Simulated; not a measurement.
# Optical absorption of Be₂C by PBE and RPBE

Be₂C (space group Fm3̄m, No. 225), with a = 4.330 Å. The same cell was run with PBE and RPBE on 12 × 12 × 12 k-points, for independent particles. The plot shows ε₂.

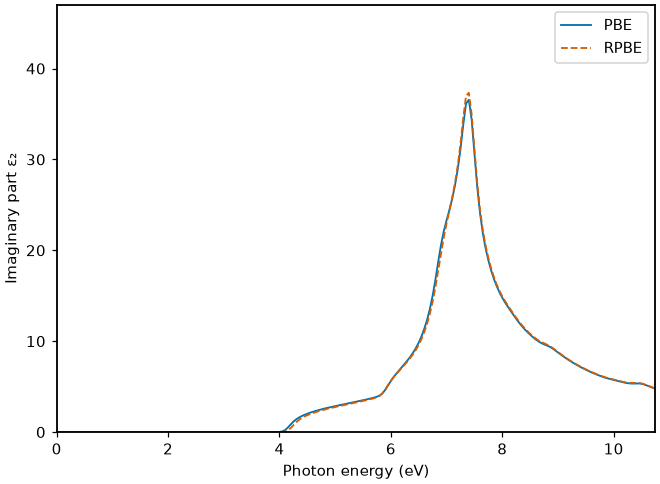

| functional | smallest vertical gap (eV) | ε∞ | one peak of ε₂ (eV) |
| --- | --- | --- | --- |
| PBE | 4.14 | 7.25 | 7.4 |
| RPBE | 4.19 | 7.22 | 7.4 |

RPBE opens the widest vertical gap, 4.19 eV, 0.05 eV more than PBE, and has the lowest ε∞. Small bumps can be left over from the k-mesh. Excitons are missing, so measured absorption is stronger near its onset. Local fields are left out. With PBE the smallest gap of all, 1.31 eV on the mesh, is indirect; the weak absorption that sets in there needs phonons and is missing here. All of these functionals as a rule give too small a gap.

Unless a measurement is named, the values are calculated.

Wall times of the underlying runs (SCF and optical response, Be2C, 3 atoms, k-mesh 9×9×9, cutoff 420 eV, dense mesh 12×12×12), all on 2 threads of Arm Neoverse V1, shared host:

| level | wall time |
| --- | --- |
| PBE | 6.7 s |
| RPBE | 6.2 s |
